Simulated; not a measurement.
# Valence band of ZnS at several photon energies

ZnS in the hexagonal space group P6₃mc, a = 3.823 Å and c = 12.520 Å. An LDA calculation by the program (a plane-wave cutoff of 420 eV and 6 × 6 × 2 k-points); the density of states was taken on 12 × 12 × 4 k-points. Each shell's density of states is weighted with its atomic cross section and broadened (Gaussian of 0.2 eV, Lorentzian of 0.2 eV growing by 0.03 eV per eV of depth).

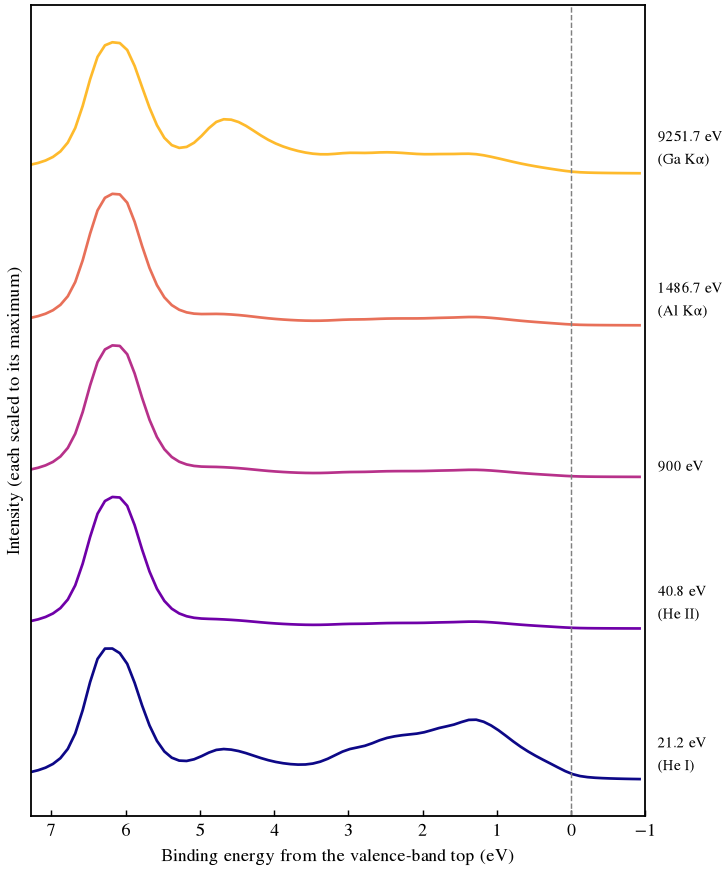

Shares of the plotted intensity:

| photon energy | Zn 3d (%) | S 3p (%) | Zn 4s (%) | S 3s (%) |
| --- | --- | --- | --- | --- |
| 21.2 eV (He I) | 40 | 60 | 0 | 0 |
| 40.8 eV (He II) | 90 | 9 | 0 | 0 |
| 900 eV | 89 | 9 | 1 | 1 |
| 1486.7 eV (Al Kα) | 86 | 11 | 2 | 2 |
| 9251.7 eV (Ga Kα) | 47 | 15 | 25 | 11 |

The strongest peak in the plot stays near 6.2 eV at every photon energy. Zn 4s gives 0 % of the plotted intensity at 21.2 eV and 25 % at 9251.7 eV. Another strong line lies outside the plot: S 3s at 12.1 eV (with 9251.7 eV photons).

The levels are Kohn–Sham ones, so measured peaks can lie elsewhere, and satellites and background are missing. With LDA, a closed shell like Zn 3d comes out too close to the valence-band top. ZnS normally takes another structure (F4̄3m).

Cost of the run (SCF, bands and DOS, LDA, ZnS, 8 atoms, k-mesh 6×6×2, cutoff 420 eV, dense mesh 12×12×4): 24 s of wall time on 4 threads of Intel Xeon Platinum 8488C (Sapphire Rapids), shared host.
